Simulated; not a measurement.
**CH5F2GeN: molecular dynamics (part 1 of 3)**

System: CH5F2GeN, SMILES [CH3][Ge]([NH2])([F])[F].
Method: RKS BLYP/6-31G*.

The geometry comes from this level: PBE0-D4/def2-TZVP. Figures and captions count atoms from 1; the log counts them from 0 in places.

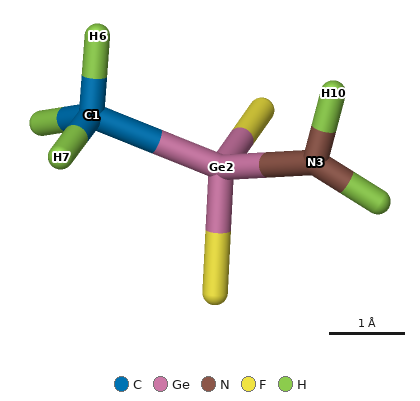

**Figure 1.** The structure as given in the input (stick view, seen at a tilt; atoms are numbered from 1 in the order of the input). Sticks mark near contacts. Bond lengths as drawn: C–Ge 1.92 Å, C–H 1.09 Å, F–Ge 1.73 to 1.74 Å, Ge–N 1.80 Å and H–N 1.01 Å.

Input:
```yaml
crystal:
  periodic: [false, false, false]
  atoms:
    - {symbol: C, position_ang: [-1.500875, -0.210303, 0.038923]}
    - {symbol: Ge, position_ang: [0.309231, 0.220411, -0.428361]}
    - {symbol: N, position_ang: [1.588742, -0.379278, 0.694451]}
    - {symbol: F, position_ang: [0.734917, -0.429639, -1.970747]}
    - {symbol: F, position_ang: [0.413500, 1.935144, -0.689717]}
    - {symbol: H, position_ang: [-1.748983, 0.222297, 1.008579]}
    - {symbol: H, position_ang: [-1.620080, -1.292314, 0.085632]}
    - {symbol: H, position_ang: [-2.171976, 0.200071, -0.714982]}
    - {symbol: H, position_ang: [2.531126, -0.293244, 0.340132]}
    - {symbol: H, position_ang: [1.547597, -0.024345, 1.638991]}
basis:
  gaussian: {orbitals: "6-31G*"}
hamiltonian: {xc: {name: BLYP}}
md: {timestep: 1 fs, n_steps: 50, ensemble: nvt_nose_hoover, temperature: 300, initial_velocities: maxwell_boltzmann, seed: 596}
```

Machine: 4 threads of Arm Neoverse V1, 23 GiB of memory available, shared host.

Run as:
```bash
dft run in.yaml --threads 4 --pin off --events-out ev --progress --plain --max-ram 10444MiB
```

Output:
```
Functional definition: BLYP
  name "BLYP"
  cite "Becke, Phys. Rev. A 38, 3098 (1988) doi:10.1103/PhysRevA.38.3098"
  cite "Lee, Yang & Parr, Phys. Rev. B 37, 785 (1988) doi:10.1103/PhysRevB.37.785"
  parameter beta = 0.0042
  parameter a = 0.04918
  parameter b = 0.132
  parameter c = 0.2533
  parameter d = 0.349
  exchange = b88_x(beta = beta)
  correlation = lyp_c(a = a, b = b, c = c, d = d)
1186 factors; their error is unknown
mean field evaluation 1: about -64539.5493 eV, gradient 9.2e1 eV
mean field evaluation 2: about -64504.6045 eV, gradient 1.5e2 eV
mean field evaluation 4: about -64554.9068 eV, gradient 1.2e1 eV
mean field evaluation 8: about -64555.1866 eV, gradient 7.8e-2 eV
mean field evaluation 16: about -64555.1372 eV, gradient 5.6e-5 eV
mean field -64555.13716115 eV, -2372.3575336286 hartree, gradient 5.6e-5 eV, S^2 0.000000; 0 other end points of the search recorded, 0 dependent functions left out
the calculation of the forces begins
reference -64555.13748814 eV, -2372.3575456452 hartree; 34, 34 occupied and 71, 71 virtual orbitals, 1186 factors
md step     0: t =     0.00 fs  T =   300.0 K  F+E_penalty+E_count = -64555.13716115 eV  E_kin = 0.310224 eV  conserved = -64554.82693715 eV  (27 SCF iters)
these checks for a lower state are left out or cut short: starts, cluster_reference, orbital_swaps, neighbouring_geometries, increment
1186 factors; their error is unknown
mean field -64555.12037221 eV, -2372.3569166466 hartree, gradient 1.0e-5 eV, S^2 0.000000; 0 other end points of the search recorded, 0 dependent functions left out
the calculation of the forces begins
reference -64555.12069909 eV, -2372.3569286590 hartree; 34, 34 occupied and 71, 71 virtual orbitals, 1186 factors
md step     1: t =     1.00 fs  T =   285.4 K  F+E_penalty+E_count = -64555.12037221 eV  E_kin = 0.295154 eV  conserved = -64554.82521830 eV  (31 SCF iters)
[... from here on the SCF iterations and repeated set-up lines of each step are left out, up to the last step ...]
md step     2: t =     2.00 fs  T =   243.4 K  F+E_penalty+E_count = -64555.07393589 eV  E_kin = 0.251692 eV  conserved = -64554.82224764 eV  (31 SCF iters)
md step     3: t =     3.00 fs  T =   213.1 K  F+E_penalty+E_count = -64555.04147197 eV  E_kin = 0.220347 eV  conserved = -64554.82113995 eV  (31 SCF iters)
md step     4: t =     4.00 fs  T =   212.1 K  F+E_penalty+E_count = -64555.04111677 eV  E_kin = 0.219302 eV  conserved = -64554.82185349 eV  (31 SCF iters)
md step     5: t =     5.00 fs  T =   231.1 K  F+E_penalty+E_count = -64555.06222881 eV  E_kin = 0.238952 eV  conserved = -64554.82335256 eV  (30 SCF iters)
md step     6: t =     6.00 fs  T =   248.3 K  F+E_penalty+E_count = -64555.08125208 eV  E_kin = 0.256737 eV  conserved = -64554.82464279 eV  (31 SCF iters)
md step     7: t =     7.00 fs  T =   248.0 K  F+E_penalty+E_count = -64555.08023334 eV  E_kin = 0.256431 eV  conserved = -64554.82399286 eV  (31 SCF iters)
md step     8: t =     8.00 fs  T =   241.5 K  F+E_penalty+E_count = -64555.07106236 eV  E_kin = 0.249753 eV  conserved = -64554.82157087 eV  (31 SCF iters)
md step     9: t =     9.00 fs  T =   258.0 K  F+E_penalty+E_count = -64555.08799577 eV  E_kin = 0.266821 eV  conserved = -64554.82151785 eV  (31 SCF iters)
md step    10: t =    10.00 fs  T =   295.5 K  F+E_penalty+E_count = -64555.13012433 eV  E_kin = 0.305526 eV  conserved = -64554.82504020 eV  (30 SCF iters)
md step    11: t =    11.00 fs  T =   310.4 K  F+E_penalty+E_count = -64555.14745630 eV  E_kin = 0.321006 eV  conserved = -64554.82700230 eV  (31 SCF iters)
md step    12: t =    12.00 fs  T =   277.8 K  F+E_penalty+E_count = -64555.11131047 eV  E_kin = 0.287265 eV  conserved = -64554.82470191 eV  (31 SCF iters)
md step    13: t =    13.00 fs  T =   225.0 K  F+E_penalty+E_count = -64555.05348885 eV  E_kin = 0.232670 eV  conserved = -64554.82157018 eV  (31 SCF iters)
md step    14: t =    14.00 fs  T =   193.3 K  F+E_penalty+E_count = -64555.02001254 eV  E_kin = 0.199902 eV  conserved = -64554.82095100 eV  (31 SCF iters)
md step    15: t =    15.00 fs  T =   193.7 K  F+E_penalty+E_count = -64555.02172177 eV  E_kin = 0.200345 eV  conserved = -64554.82231281 eV  (31 SCF iters)
md step    16: t =    16.00 fs  T =   207.9 K  F+E_penalty+E_count = -64555.03800201 eV  E_kin = 0.214985 eV  conserved = -64554.82406860 eV  (31 SCF iters)
md step    17: t =    17.00 fs  T =   211.1 K  F+E_penalty+E_count = -64555.04188872 eV  E_kin = 0.218335 eV  conserved = -64554.82473802 eV  (29 SCF iters)
md step    18: t =    18.00 fs  T =   196.7 K  F+E_penalty+E_count = -64555.02509677 eV  E_kin = 0.203352 eV  conserved = -64554.82307191 eV  (31 SCF iters)
md step    19: t =    19.00 fs  T =   187.8 K  F+E_penalty+E_count = -64555.01358012 eV  E_kin = 0.194163 eV  conserved = -64554.82089300 eV  (31 SCF iters)
md step    20: t =    20.00 fs  T =   209.2 K  F+E_penalty+E_count = -64555.03716897 eV  E_kin = 0.216366 eV  conserved = -64554.82244682 eV  (31 SCF iters)
md step    21: t =    21.00 fs  T =   239.8 K  F+E_penalty+E_count = -64555.07256656 eV  E_kin = 0.248023 eV  conserved = -64554.82639303 eV  (32 SCF iters)
md step    22: t =    22.00 fs  T =   232.2 K  F+E_penalty+E_count = -64555.06465905 eV  E_kin = 0.240146 eV  conserved = -64554.82658779 eV  (32 SCF iters)
md step    23: t =    23.00 fs  T =   182.9 K  F+E_penalty+E_count = -64555.00989538 eV  E_kin = 0.189174 eV  conserved = -64554.82300602 eV  (32 SCF iters)
md step    24: t =    24.00 fs  T =   135.3 K  F+E_penalty+E_count = -64554.95838835 eV  E_kin = 0.139888 eV  conserved = -64554.82095905 eV  (32 SCF iters)
md step    25: t =    25.00 fs  T =   118.6 K  F+E_penalty+E_count = -64554.94174281 eV  E_kin = 0.122604 eV  conserved = -64554.82175022 eV  (32 SCF iters)
md step    26: t =    26.00 fs  T =   125.2 K  F+E_penalty+E_count = -64554.94983476 eV  E_kin = 0.129426 eV  conserved = -64554.82318293 eV  (32 SCF iters)
md step    27: t =    27.00 fs  T =   134.2 K  F+E_penalty+E_count = -64554.95984474 eV  E_kin = 0.138733 eV  conserved = -64554.82407495 eV  (32 SCF iters)
md step    28: t =    28.00 fs  T =   132.7 K  F+E_penalty+E_count = -64554.95781069 eV  E_kin = 0.137209 eV  conserved = -64554.82377496 eV  (32 SCF iters)
md step    29: t =    29.00 fs  T =   126.8 K  F+E_penalty+E_count = -64554.94982647 eV  E_kin = 0.131089 eV  conserved = -64554.82213130 eV  (32 SCF iters)
md step    30: t =    30.00 fs  T =   138.0 K  F+E_penalty+E_count = -64554.96049564 eV  E_kin = 0.142678 eV  conserved = -64554.82145293 eV  (33 SCF iters)
md step    31: t =    31.00 fs  T =   171.8 K  F+E_penalty+E_count = -64554.99779201 eV  E_kin = 0.177690 eV  conserved = -64554.82403689 eV  (32 SCF iters)
md step    32: t =    32.00 fs  T =   195.5 K  F+E_penalty+E_count = -64555.02453323 eV  E_kin = 0.202198 eV  conserved = -64554.82664360 eV  (32 SCF iters)
md step    33: t =    33.00 fs  T =   178.6 K  F+E_penalty+E_count = -64555.00495424 eV  E_kin = 0.184724 eV  conserved = -64554.82493358 eV  (32 SCF iters)
md step    34: t =    34.00 fs  T =   141.7 K  F+E_penalty+E_count = -64554.96296759 eV  E_kin = 0.146485 eV  conserved = -64554.82153924 eV  (32 SCF iters)
md step    35: t =    35.00 fs  T =   126.3 K  F+E_penalty+E_count = -64554.94649015 eV  E_kin = 0.130583 eV  conserved = -64554.82127377 eV  (33 SCF iters)
md step    36: t =    36.00 fs  T =   139.1 K  F+E_penalty+E_count = -64554.96121550 eV  E_kin = 0.143835 eV  conserved = -64554.82307227 eV  (29 SCF iters)
md step    37: t =    37.00 fs  T =   157.6 K  F+E_penalty+E_count = -64554.98096751 eV  E_kin = 0.163000 eV  conserved = -64554.82403955 eV  (32 SCF iters)
md step    38: t =    38.00 fs  T =   166.6 K  F+E_penalty+E_count = -64554.98945600 eV  E_kin = 0.172241 eV  conserved = -64554.82372098 eV  (32 SCF iters)
md step    39: t =    39.00 fs  T =   169.4 K  F+E_penalty+E_count = -64554.99094719 eV  E_kin = 0.175127 eV  conserved = -64554.82279269 eV  (32 SCF iters)
md step    40: t =    40.00 fs  T =   179.3 K  F+E_penalty+E_count = -64555.00016379 eV  E_kin = 0.185444 eV  conserved = -64554.82219361 eV  (32 SCF iters)
md step    41: t =    41.00 fs  T =   204.1 K  F+E_penalty+E_count = -64555.02604596 eV  E_kin = 0.211014 eV  conserved = -64554.82307474 eV  (31 SCF iters)
md step    42: t =    42.00 fs  T =   229.8 K  F+E_penalty+E_count = -64555.05438743 eV  E_kin = 0.237622 eV  conserved = -64554.82546872 eV  (31 SCF iters)
md step    43: t =    43.00 fs  T =   227.2 K  F+E_penalty+E_count = -64555.05158353 eV  E_kin = 0.234905 eV  conserved = -64554.82609254 eV  (32 SCF iters)
md step    44: t =    44.00 fs  T =   191.7 K  F+E_penalty+E_count = -64555.01127854 eV  E_kin = 0.198254 eV  conserved = -64554.82310337 eV  (32 SCF iters)
md step    45: t =    45.00 fs  T =   159.3 K  F+E_penalty+E_count = -64554.97531175 eV  E_kin = 0.164722 eV  conserved = -64554.82123976 eV  (32 SCF iters)
md step    46: t =    46.00 fs  T =   152.8 K  F+E_penalty+E_count = -64554.96985795 eV  E_kin = 0.158020 eV  conserved = -64554.82301442 eV  (32 SCF iters)
md step    47: t =    47.00 fs  T =   153.9 K  F+E_penalty+E_count = -64554.97162665 eV  E_kin = 0.159162 eV  conserved = -64554.82417545 eV  (32 SCF iters)
md step    48: t =    48.00 fs  T =   146.8 K  F+E_penalty+E_count = -64554.96260575 eV  E_kin = 0.151846 eV  conserved = -64554.82301200 eV  (32 SCF iters)
md step    49: t =    49.00 fs  T =   142.6 K  F+E_penalty+E_count = -64554.95679220 eV  E_kin = 0.147463 eV  conserved = -64554.82211938 eV  (32 SCF iters)
these checks for a lower state are left out or cut short: starts, cluster_reference, orbital_swaps, neighbouring_geometries, increment
1186 factors; their error is unknown
mean field -64554.96674725 eV, -2372.3512710332 hartree, gradient 1.2e-5 eV, S^2 0.000000; 0 other end points of the search recorded, 0 dependent functions left out
the calculation of the forces begins
reference -64554.96707196 eV, -2372.3512829664 hartree; 34, 34 occupied and 71, 71 virtual orbitals, 1186 factors
1186 factors; their error is unknown
mean field evaluation 416: about -64554.9921 eV, gradient 3.6e0 eV
mean field -64554.96674725 eV, -2372.3512710332 hartree, gradient 1.6e-5 eV, S^2 0.000000; 1 other end points of the search recorded, 0 dependent functions left out
the calculation of the forces begins
reference -64554.96707196 eV, -2372.3512829664 hartree; 34, 34 occupied and 71, 71 virtual orbitals, 1186 factors
md step    50: t =    50.00 fs  T =   152.2 K  F+E_penalty+E_count = -64554.96674725 eV  E_kin = 0.157361 eV  conserved = -64554.82274386 eV  (28 SCF iters)
```

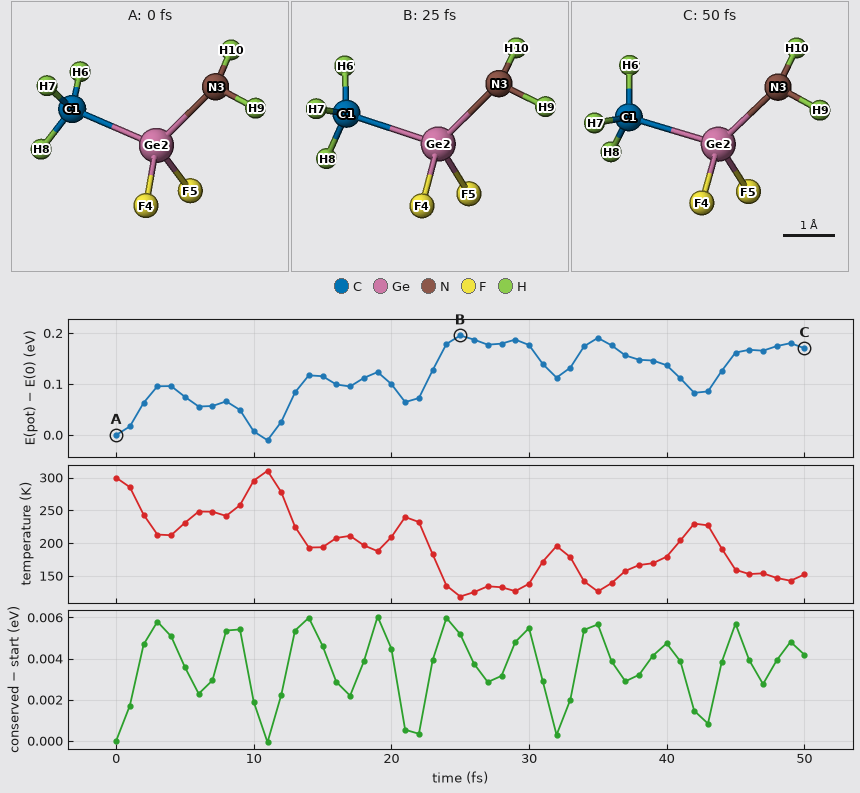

**Figure 2.** Frames of the molecular dynamics (ball-and-stick, seen at a tilt) above the curves, on which the letters mark them. The trajectory kept here has 51 frames over 50 fs. The temperature starts at 300 K, ranges from 119 to 310 K and averages 160 K over the second half. The potential energy ends 0.170 eV above its first value. The conserved quantity stays within 0.0061 eV. After an unweighted best fit of the last frame on the first, the root-mean-square displacement is 0.29 Å, and H7 has moved furthest (0.52 Å).

```
Total energy: -64554.96707196 eV, -2372.3512829664 hartree
Atom 0 at    -1.532273    -0.199589    -0.115428 Å, force    -0.116428    -1.822866    -0.517971 eV/Å
Atom 1 at     0.334112     0.235151    -0.391857 Å, force    -0.757747    -0.298103    -0.070384 eV/Å
Atom 2 at     1.666348    -0.393634     0.676241 Å, force     0.180684    -0.338422     0.795668 eV/Å
Atom 3 at     0.638491    -0.489940    -1.933463 Å, force     0.548583    -0.280074    -0.891453 eV/Å
Atom 4 at     0.368979     1.943481    -0.719461 Å, force     0.297600     0.925968    -0.062668 eV/Å
Atom 5 at    -1.724466    -0.304701     0.950156 Å, force    -0.442237     0.007411     0.311557 eV/Å
Atom 6 at    -1.746893    -1.198981    -0.658953 Å, force     0.367587     1.286661     0.844526 eV/Å
Atom 7 at    -2.135331     0.570030    -0.590893 Å, force    -0.214958     0.359366     0.056191 eV/Å
Atom 8 at     2.586406    -0.175081     0.329156 Å, force     0.714302     0.048563    -0.766694 eV/Å
Atom 9 at     1.717480    -0.089657     1.648756 Å, force    -0.577386     0.111497     0.301228 eV/Å
Dipole moment:    -0.039733    -0.059264     0.598818 e Å
```

Trajectory as extended XYZ (Å, eV, eV/Å), 51 frames, from step=0 to step=50:
```
10
Properties=species:S:1:pos:R:3:forces:R:3 step=0 time_fs=0.0 energy=-64555.13716 temperature=300.0
C    -1.5009   -0.2103    0.0389   -0.2634  -0.1071   0.0987
Ge    0.3092    0.2204   -0.4284   -0.2534  -0.0245   0.1907
N     1.5887   -0.3793    0.6945    0.1027  -0.6839   0.2813
F     0.7349   -0.4296   -1.9707    0.2258  -0.3862  -0.8460
F     0.4135    1.9351   -0.6897    0.0476   0.9693  -0.1449
H    -1.7490    0.2223    1.0086   -0.0898   0.1282   0.3093
H    -1.6201   -1.2923    0.0856   -0.0543  -0.3351   0.0175
H    -2.1720    0.2001   -0.7150   -0.2106   0.1218  -0.2267
H     2.5311   -0.2932    0.3401    0.5319   0.0812  -0.2300
H     1.5476   -0.0243    1.6390   -0.0365   0.2363   0.5500
10
Properties=species:S:1:pos:R:3:forces:R:3 step=1 time_fs=1.0 energy=-64555.12037 temperature=285.4
C    -1.5006   -0.2118    0.0309   -0.8430   0.9583   0.3534
Ge    0.3102    0.2211   -0.4264   -0.2005  -0.0135   0.0941
N     1.5922   -0.3811    0.6938    0.1385  -0.5621   0.7486
F     0.7313   -0.4321   -1.9719    0.2224  -0.3502  -0.7611
F     0.4105    1.9366   -0.6919    0.0532   0.9206  -0.1282
H    -1.7476    0.2171    1.0315    0.0458  -0.1384  -0.4460
H    -1.6361   -1.2750    0.0684   -0.0643  -0.9548   0.0464
H    -2.1922    0.2081   -0.7320    0.2653  -0.0526   0.2978
H     2.5396   -0.2902    0.3627    0.6246   0.0572  -0.4710
H     1.5774   -0.0375    1.6512   -0.2420   0.1356   0.2660
10
Properties=species:S:1:pos:R:3:forces:R:3 step=2 time_fs=2.0 energy=-64555.07394 temperature=243.4
C    -1.5009   -0.2124    0.0231   -1.2674   1.5278   0.5585
Ge    0.3111    0.2219   -0.4243   -0.1444  -0.0021  -0.0087
N     1.5957   -0.3833    0.6936    0.4731  -0.4009   1.1831
F     0.7279   -0.4348   -1.9734    0.2156  -0.3087  -0.6648
F     0.4075    1.9385   -0.6941    0.0580   0.8599  -0.1102
H    -1.7458    0.2106    1.0502    0.1252  -0.3092  -0.9878
H    -1.6527   -1.2669    0.0517   -0.0479  -1.2291   0.0573
H    -2.2099    0.2156   -0.7462    0.6205  -0.1686   0.6722
H     2.5540   -0.2867    0.3807    0.3964   0.0185  -0.5724
H     1.6050   -0.0494    1.6660   -0.4293   0.0125  -0.1272
10
Properties=species:S:1:pos:R:3:forces:R:3 step=3 time_fs=3.0 energy=-64555.04147 temperature=213.1
C    -1.5023   -0.2119    0.0158   -1.5058   1.4053   0.6938
Ge    0.3121    0.2226   -0.4223   -0.0859  -0.0010  -0.1119
N     1.5995   -0.3858    0.6942    0.9804  -0.2569   1.4398
F     0.7245   -0.4376   -1.9753    0.2063  -0.2623  -0.5590
F     0.4045    1.9408   -0.6964    0.0633   0.7902  -0.0913
H    -1.7427    0.2012    1.0594    0.1384  -0.3651  -1.2399
H    -1.6697   -1.2705    0.0355    0.0331  -1.0073   0.0510
H    -2.2216    0.2215   -0.7539    0.7965  -0.1976   0.8394
H     2.5722   -0.2829    0.3932   -0.0445  -0.0302  -0.5683
H     1.6284   -0.0611    1.6796   -0.5817  -0.0751  -0.4535
10
Properties=species:S:1:pos:R:3:forces:R:3 step=4 time_fs=4.0 energy=-64555.04112 temperature=212.1
C    -1.5049   -0.2102    0.0090   -1.5384   0.7296   0.7432
Ge    0.3130    0.2233   -0.4203   -0.0257  -0.0187  -0.2081
N     1.6040   -0.3885    0.6959    1.4327  -0.1657   1.4594
F     0.7213   -0.4406   -1.9774    0.1955  -0.2114  -0.4467
F     0.4016    1.9436   -0.6987    0.0695   0.7132  -0.0713
H    -1.7384    0.1882    1.0567    0.0892  -0.3129  -1.1899
H    -1.6865   -1.2837    0.0198    0.1711  -0.4264   0.0377
H    -2.2257    0.2256   -0.7536    0.7783  -0.1342   0.7920
H     2.5899   -0.2795    0.4003   -0.4906  -0.0744  -0.5175
H     1.6462   -0.0736    1.6888   -0.6815  -0.0992  -0.5987
10
Properties=species:S:1:pos:R:3:forces:R:3 step=5 time_fs=5.0 energy=-64555.06223 temperature=231.1
C    -1.5087   -0.2080    0.0028   -1.3237  -0.1996   0.6880
Ge    0.3139    0.2241   -0.4183    0.0337  -0.0582  -0.2901
N     1.6095   -0.3913    0.6985    1.6516  -0.1402   1.2383
F     0.7181   -0.4437   -1.9798    0.1841  -0.1574  -0.3306
F     0.3987    1.9467   -0.7011    0.0769   0.6297  -0.0500
H    -1.7332    0.1723    1.0427   -0.0157  -0.1638  -0.8374
H    -1.7016   -1.3011    0.0044    0.3182   0.2254   0.0259
H    -2.2224    0.2283   -0.7458    0.5686   0.0208   0.5388
H     2.6030   -0.2768    0.4025   -0.7751  -0.1004  -0.4620
H     1.6575   -0.0870    1.6923   -0.7185  -0.0563  -0.5208
```

Timing: the run behind this (10 atoms in its input) took 56 s of wall time on 4 threads of Arm Neoverse V1. The machine was shared with other jobs. The program was a development build.
